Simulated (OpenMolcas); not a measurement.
**Multiconfigurational calculation, with input and output: Cu³⁺**

Cu³⁺, among 5 point charges of −2.5 e at 1.92 Å, trigonal bipyramid (D3h), axial distortion 1.23, whose field is part of the energies. Computed at this level: state-averaged SS-CASPT2, IPEA shift 0.25, imaginary shift 0.1 hartree, closed shells 3s 3p correlated, active space 8 electrons in the shell 3d, basis ANO-RCC-VDZP, DKH2 scalar Hamiltonian, spin-orbit coupling by RASSI with atomic mean-field integrals (OpenMolcas).

## Input
```
&GATEWAY
Coord
1

Cu 0.0 0.0 0.0
Basis=ANO-RCC-VDZP
Group=NoSym
NoMove
AngMom=0.0 0.0 0.0
AMFI
XField
5 Angstrom 0
1.920000 0.000000 0.000000 -2.500000
-0.960000 1.662769 0.000000 -2.500000
-0.960000 -1.662769 0.000000 -2.500000
0.000000 0.000000 2.361600 -2.500000
0.000000 0.000000 -2.361600 -2.500000
&SEWARD
&RASSCF
FileOrb=start.orb
Symmetry=1
Spin=3
nActEl=8 0 0
Inactive=9
Ras2=5
CIRoot=10 10 1
SDav=10
CIMx=300
Iter=120 100
PrWF=0.3
OrbListing=Nothing
MaxOrb=0
>>> COPY $Project.JobIph JOB001
&RASSCF
FileOrb=start.orb
Symmetry=1
Spin=1
nActEl=8 0 0
Inactive=9
Ras2=5
CIRoot=15 15 1
SDav=15
CIMx=300
Iter=120 100
PrWF=0.3
OrbListing=Nothing
MaxOrb=0
>>> COPY $Project.JobIph JOB002
&RASSI
NrOfJobIphs=2 10 15
1 2 3 4 5 6 7 8 9 10
1 2 3 4 5 6 7 8 9 10 11 12 13 14 15
IphNames
JOB001
JOB002
EJob
SpinOrbit
DIPRint=1.0
SOCoupling=1000.0
Subsets=2
Property=9
'ANGMOM' 1 'ANGMOM' 2 'ANGMOM' 3 'MLTPL  1' 1 'MLTPL  1' 2 'MLTPL  1' 3
'AMFI' 1 'AMFI' 2 'AMFI' 3
SOProperty=3
'ANGMOM' 1 'ANGMOM' 2 'ANGMOM' 3
>>> COPY JOB001 $Project.JobIph
&CASPT2
Multistate=10 1 2 3 4 5 6 7 8 9 10
NoMult
Frozen=5
IPEA=0.25
Imaginary=0.1
MaxIter=60
WThr=0.0 0.3 0.05
PrWF=0.5
NoMix
>>> COPY JOB002 $Project.JobIph
&CASPT2
Multistate=15 1 2 3 4 5 6 7 8 9 10 11 12 13 14 15
NoMult
Frozen=5
IPEA=0.25
Imaginary=0.1
MaxIter=60
WThr=0.0 0.3 0.05
PrWF=0.5
NoMix
```

The file start.orb holds starting orbitals from an earlier step. A driver script formed the levels outside the program, from RASSI's spin-orbit matrix and the CASPT2 energies (for multi-state variants, the effective Hamiltonian), averaged over the components of each term or state. The log and the time are those of the CASPT2 step.

Hardware: 1 thread of Arm Neoverse V2, 24 GiB of memory available, shared host.

Launched with:
```bash
OMP_NUM_THREADS=1 MOLCAS_MEM=1689 MOLCAS_PROJECT=a pymolcas a.inp > a.log  # once for each step of the input, in one work folder
```

## Output (extracts)
```
--- CASPT2 ---
Orbital specifications:
      -----------------------

      Symmetry species                           1
                                                 a
      Frozen orbitals                            5
      Inactive orbitals                          4
      Active orbitals                            5
      Secondary orbitals                        20
      Deleted orbitals                           0
      Number of basis functions                 34
Type of calculation                        SS-CASPT2
      Fock operator                              state-specific
      IPEA shift                                 0.25
      Real shift                                 0.00
      Imaginary shift                            0.10
      The input orbitals will be transformed to quasi-canonical
Reference energy:       -1660.4879875523
      E2 (Non-variational):      -0.4170573259
      Shift correction:          -0.0000790753
      E2 (Variational):          -0.4171364012
      Total energy:           -1660.9051239536
      Residual norm:              0.0000002219
      Reference weight:           0.95003
      Contributions to the CASPT2 correlation energy
      Active & Virtual Only:         -0.2023261924
      One Inactive Excited:          -0.1655507330
      Two Inactive Excited:          -0.0491804005
Reference energy:       -1660.4879875505
      E2 (Non-variational):      -0.4173416520
      Shift correction:          -0.0000793070
      E2 (Variational):          -0.4174209589
      Total energy:           -1660.9054085094
      Residual norm:              0.0000002324
      Reference weight:           0.94996
      Contributions to the CASPT2 correlation energy
      Active & Virtual Only:         -0.2023927483
      One Inactive Excited:          -0.1657519303
      Two Inactive Excited:          -0.0491969734
::    CASPT2 Root  1     Total energy:  -1660.90512395
::    CASPT2 Root  2     Total energy:  -1660.90540851
::    CASPT2 Root  3     Total energy:  -1660.90136434
::    CASPT2 Root  4     Total energy:  -1660.90135261
::    CASPT2 Root  5     Total energy:  -1660.89869489
::    CASPT2 Root  6     Total energy:  -1660.89869523
::    CASPT2 Root  7     Total energy:  -1660.89327569
::    CASPT2 Root  8     Total energy:  -1660.81878870
::    CASPT2 Root  9     Total energy:  -1660.80758617
::    CASPT2 Root 10     Total energy:  -1660.80758587
--- CASPT2 ---
Orbital specifications:
      -----------------------

      Symmetry species                           1
                                                 a
      Frozen orbitals                            5
      Inactive orbitals                          4
      Active orbitals                            5
      Secondary orbitals                        20
      Deleted orbitals                           0
      Number of basis functions                 34
Type of calculation                        SS-CASPT2
      Fock operator                              state-specific
      IPEA shift                                 0.25
      Real shift                                 0.00
      Imaginary shift                            0.10
      The input orbitals will be transformed to quasi-canonical
Reference energy:       -1660.4046172928
      E2 (Non-variational):      -0.4345596346
      Shift correction:          -0.0000859414
      E2 (Variational):          -0.4346455760
      Total energy:           -1660.8392628688
      Residual norm:              0.0000000847
      Reference weight:           0.94678
      Contributions to the CASPT2 correlation energy
      Active & Virtual Only:         -0.2091998976
      One Inactive Excited:          -0.1679670759
      Two Inactive Excited:          -0.0573926611
Reference energy:       -1660.3978153056
      E2 (Non-variational):      -0.4337087550
      Shift correction:          -0.0000854248
      E2 (Variational):          -0.4337941798
      Total energy:           -1660.8316094854
      Residual norm:              0.0000000820
      Reference weight:           0.94693
      Contributions to the CASPT2 correlation energy
      Active & Virtual Only:         -0.2086464006
      One Inactive Excited:          -0.1677259774
      Two Inactive Excited:          -0.0573363770
::    CASPT2 Root  1     Total energy:  -1660.83926287
::    CASPT2 Root  2     Total energy:  -1660.83160949
::    CASPT2 Root  3     Total energy:  -1660.83160954
::    CASPT2 Root  4     Total energy:  -1660.83077318
::    CASPT2 Root  5     Total energy:  -1660.83075683
::    CASPT2 Root  6     Total energy:  -1660.79040510
::    CASPT2 Root  7     Total energy:  -1660.79052635
::    CASPT2 Root  8     Total energy:  -1660.78063263
::    CASPT2 Root  9     Total energy:  -1660.78059847
::    CASPT2 Root 10     Total energy:  -1660.77367196
::    CASPT2 Root 11     Total energy:  -1660.77183321
::    CASPT2 Root 12     Total energy:  -1660.77183358
::    CASPT2 Root 13     Total energy:  -1660.77289398
::    CASPT2 Root 14     Total energy:  -1660.77304858
::    CASPT2 Root 15     Total energy:  -1660.62348555
```

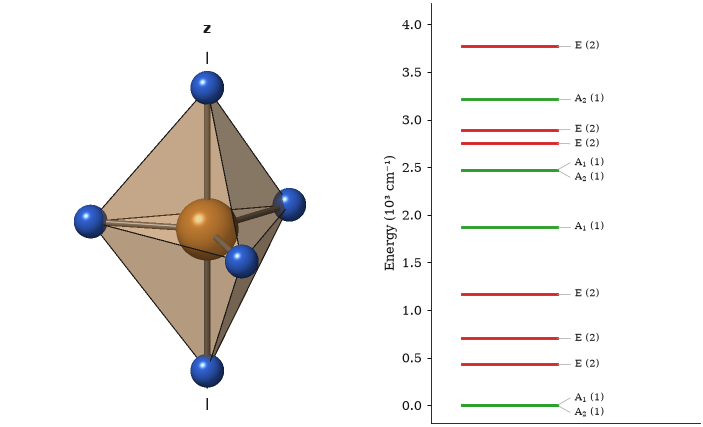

Cu³⁺ (3d⁸) among 5 point charges of −2.5 e at 1.92 Å, arranged as: trigonal bipyramid (D3h), axial distortion 1.23, with its levels. Labels give the representation in O, Td, D4 or D3 as the site allows (double group for half-integer spin) where it could be assigned and, in brackets, the degeneracy; spin-free states, where drawn, share the zero of the spin-orbit levels. The ground level is A₂, non-degenerate, 100 % from states of spin multiplicity 3. The next level lies only 0.33 cm⁻¹ higher, so the two form a quasi-doublet; the first real gap is 430 cm⁻¹.

## Key numbers

```tsv
quantity	value
outcome	converged
energy of the lowest spin-free term	−1660.90527 hartree
energy of the lowest spin-orbit level	−1660.91118 hartree
CASPT2 correlation energy	−0.4173 hartree
largest spread among components of a term	62.5 cm⁻¹
lowest reference weight	0.942
wall time	1.8 s
```

## Notes

The components of ³E, which symmetry makes degenerate, are split by 62 cm⁻¹ in CASPT2. This is an artefact; the levels of such states rest on averages and are uncertain by about as much. Caveats: point charges lack covalency, field too small at true ligand charges.
